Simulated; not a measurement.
BeS: single-point calculation

BeS (F-43m, 2 atoms in the cell), computed with DFT PBE, scalar-relativistic, plane waves, PAW, no spin polarisation.

The structure derives from an entry of the Crystallography Open Database. Figures and captions count atoms from 1; the log counts them from 0 in places.

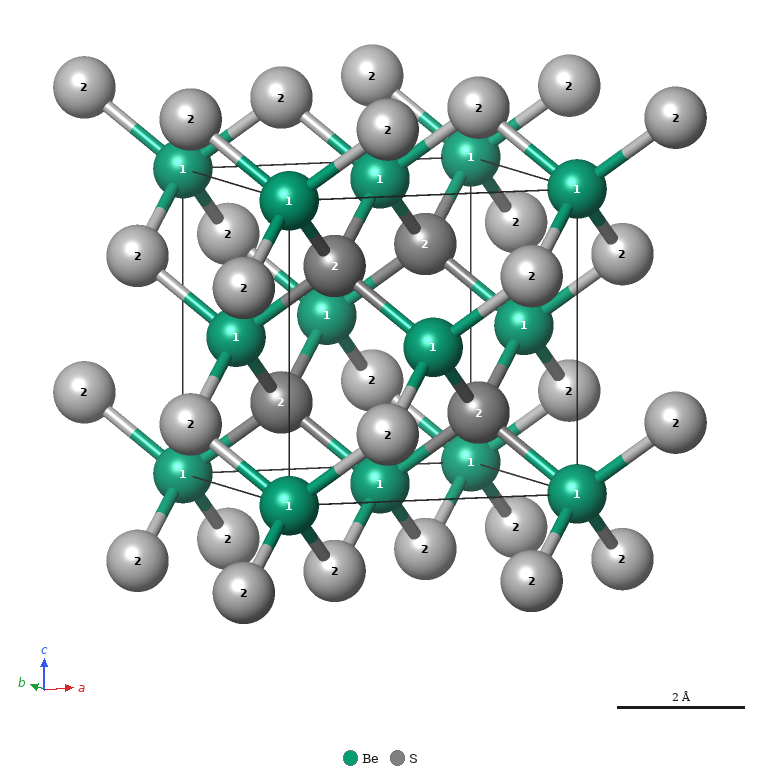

*The input geometry (ball-and-stick view of the cell 4 times as large as that of the calculation, set on its symmetry axes, seen slightly off an axis; neighbours outside the cell are drawn fainter; atoms are numbered from 1 in the order of the input).*

Near neighbours in the crystal (not all of them lie inside the picture): Be has 4 S at 2.10 Å; S has 4 Be at 2.10 Å.

**Input file**
```yaml
crystal:
  lattice:
    - [0.0, 2.425, 2.425]
    - [2.425, 0.0, 2.425]
    - [2.425, 2.425, 0.0]
  atoms:
    - { symbol: Be, position: [0.0, 0.0, 0.0] }
    - { symbol: S, position: [0.25, 0.25, 0.25] }
basis:
  ecutwfc: 420
  fft_grid_basis: typed
kpoints:
  mp_grid: { grid: [10, 10, 10] }
hamiltonian:
  xc: pbe
  pseudopotentials: { kind: paw }
scf:
  occupations: { method: gaussian, width: 0.05 }
  n_extra_bands: 6
output:
  forces: true
  stress: false
  eigenvalues: true
  bader: false
  write_density: false
  volumetric_format: npy
  band_densities:
    - { e_range: [-2.15, -1.54] }
    - { e_range: [1.54, 2.15] }
    - { e_range: [-7.36, -5.41] }
    - { e_range: [-5.41, -3.48] }
    - { e_range: [-7.37, -1.52] }
    - { e_range: [-15.28, -13.01] }
  dos:
    e_range: [-30, 8]
    de: 0.02
    method: { smearing: { sigma: 0.03, scheme: gaussian } }
    projected: { site_lists: { Be: [Be], S: [S] } }
checkpoint:
  read: start.run
  write: ck
  compress: false
  write_wavefunctions: false
  write_every: 100000
```

Run as:
```bash
dft run input.yaml --threads 1 --pin off --max-ram 2560MiB --backend cpu --events-out ev --progress --plain --runs-dir out
```

**The program's output**
```
scf.n_extra_bands = 6 over 4 filled bands (N_el = 8.0): the run solves 10 bands
Engine: dft, aarch64-unknown-linux-gnu
Pseudopotentials: kind: paw
Pseudopotential: Be, paw, valence charge 2, recommended cutoff 420 eV (normal), Be.paw
Pseudopotential: S, paw, valence charge 6, recommended cutoff 420 eV (normal), S.paw
Functional definition: PBE
  parameter kappa = 0.804
  parameter beta = 0.06672455060314922
  exchange = pbe_x(kappa = kappa, mu = beta*pi^2/3)
  correlation = pbe_c(beta = beta)
Crystal: 2 atoms, lattice volume = 28.521 Å³
Basis set: ecut = 420 eV, 537 PW (Γ), exchange–correlation on 48×48×48 points (8 copies of the dense FFT grid, shifted against one another)
Bands: 10, of which v1, the nominal top of the filled ones, is band 4 counted from 1 (3 counted from 0)
Symmetry: 24 space group operations
Space group: F-43m (ITA 216), of the structure as read, at distance tolerance 3.1e-5 Å
k-points: 47 of 1000 (time reversal used)
Non-local potential: Be, projectors of the file, l = 0: 2, l = 1: 2, l = 2: 1
Non-local potential: S, projectors of the file, l = 0: 2, l = 1: 2, l = 2: 2
PAW form: soft (Blöchl's): semilocal exchange-correlation on the pseudo side does not see the compensation charge
PAW one-centre angular grid: Be, 110 points (default); XC on 64 Gauss nodes
PAW one-centre angular grid: S, 110 points (default); XC on 64 Gauss nodes
Initial density: read from a saved state, or passed on in memory by an earlier SCF of this step, an earlier step, the calling program or the single point that the run made first
Stability of the state it starts from, as read at its close in the unpolarized treatment: not read negative (Ritz values of 1 − χ₀K, real part plus size of imaginary part, from 0.97 to 1.8, by its mixing steps under the symmetry group of the SCF that read it)
Initial wavefunctions: pseudopotential atomic-orbital guess
Functional: x = pbe(κ = 0.804, μ = 0.2195149727645171), c = pbe(β = 0.06672455060314922)
iter 1 solved again at ethr=7.37e-7 eV; its pass at ethr=3.10e-3 eV (dr2=5.90e-5 eV) is discarded
SCF iter   1: F=—  HF=-996.963444 eV  |F-HF|=—  |Δ(HF+E_count)|=         —  Δρ=5.32e-6  dr2=9.99e-9  ethr=7.37e-7  ⟨swp⟩=2.2  Hψ=4613  notcnv=0
eigensolver tolerance schedule: the retry pair's looser diagonalisation over-reported the residual by 5899.86 of it (diagonalisation noise at an unbounded share of the residual, at the tolerance the schedule requests for it); recorded, not acted on — ethr = c·dr2/N_el stays at c = 1.0e-1
preconditioner: auto → none  [insulator: Δε(μ)=3.110 eV  Ē_g=14.676 eV  σ=0.050 eV  W_gap=1.00  n_scr=0 (ndim 8)  ℏωp=19.7 eV  f_vac=0.000  D(μ)=0.00/eV (n_scr^D=0)  ε∞_Penn≈2.8]
SCF iter   2: F=-996.963444 eV  HF=-996.963444 eV  |F-HF|=3.19e-10  |Δ(HF+E_count)|=   2.91e-8  Δρ=1.27e-6  dr2=4.03e-10  ethr=1.25e-10  ⟨swp⟩=5.7  Hψ=2208  notcnv=0
SCF 1 converged in 2 iterations: F = -996.963444 eV  dr2 = 4.03e-10
  greatest PAW one-centre occupation: 0.849 electrons in one spin orbital (limit 2), on the S atom at site 1 (counted from 0), in its partial waves of l = 0
SCF converged after 2 iterations
Free energy (F): -996.963444 eV
Harris-Foulkes:  -996.963444 eV  (|F-HF|=3.19e-10)
Internal energy: -996.963444 eV  (E = F + TS)
E sigma→0 (E₀):  -996.963444 eV
Fermi energy:    6.894670 eV
--- Per-component energies (eV) ---
  E_band       = 1.490568
  E_kinetic    = 128.354593
  E_local      = -115.651945  (includes V_loc(G=0)·N_el)
  E_nonlocal   = 32.787966
  E_hartree    = 35.635314
  E_xc         = -117.320972
  E_vxc        = -108.848843  (∫ρ·V_xc dr)
  E_paw        = -659.948009  (= ΣΔE_a)
  E_vpaw       = -6.422046  (= ΣTr[D̂ρ^β])
  E_aug_tail   = 0.000001  (compensation charges beyond the density's cutoff)
  E_ewald      = -300.820390
  E_smearing   = -0.000000  (= −TS)
  E_closure    = 0.000000  (closes the sum)
  Σ components = -996.963444   (vs F -996.963444, Δ=0.00e0)
--- Forces (eV/Å), atoms counted from 1 ---
  atom   1  Be     0.00000000    -0.00000000    -0.00000000
  atom   2  S      0.00000000    -0.00000000     0.00000000
  max |Σ_I F_I| component: 4.27e-16 eV/Å
--- Band table (eV; the first three rows and the last of 47) ---
  k-point 0: bands = ["-8.3518", "5.3397", "5.3397", "5.3397", "10.9915", "10.9915", "10.9915", "11.2273", "17.9796", "17.9796"]
  k-point 1: bands = ["-8.2376", "4.5170", "5.2070", "5.2070", "10.9441", "11.2305", "11.2305", "12.1078", "17.5008", "17.5008"]
  k-point 2: bands = ["-7.9117", "2.8802", "4.9050", "4.9050", "10.9061", "11.7119", "11.7119", "13.7756", "17.0280", "17.0280"]
  k-point 46: bands = ["-6.1498", "0.9068", "1.6923", "2.0530", "11.1584", "12.6217", "14.5070", "15.0108", "19.5485", "19.7909"]
--- Band densities, each state counted as filled ---
  window                                       electrons  max residual (eV)  cut levels
  e_range: [-2.15, -1.54]                       0.214000             1.3e-6           0
  e_range: [1.54, 2.15]                         0.066000             4.8e-4           0
  e_range: [-7.36, -5.41]                       1.642000             1.4e-6           0
  e_range: [-5.41, -3.48]                       2.524000             2.2e-6           0
  e_range: [-7.37, -1.52]                       6.000000             2.2e-6           0
  e_range: [-15.28, -13.01]                     2.000000             2.1e-6           0
```

**Summary**

```json
{"quantity": "outcome", "value": "converged"}
{"quantity": "space group (tolerance 0.01 Å)", "value": "F-43m (216)"}
{"quantity": "electrons treated", "value": "8"}
{"quantity": "free energy", "value": "−996.9634 eV"}
{"quantity": "Fermi energy", "value": "6.895 eV"}
{"quantity": "gap on the k-point mesh", "value": "3.11 eV"}
{"quantity": "largest force (length of the vector)", "value": "under 0.001 eV/Å"}
{"quantity": "hardware", "value": "1 thread of Arm Neoverse N1, 98 GiB of memory available, shared host"}
{"quantity": "wall time", "value": "2.9 s"}
{"quantity": "peak memory", "value": "0.27 GiB"}
```
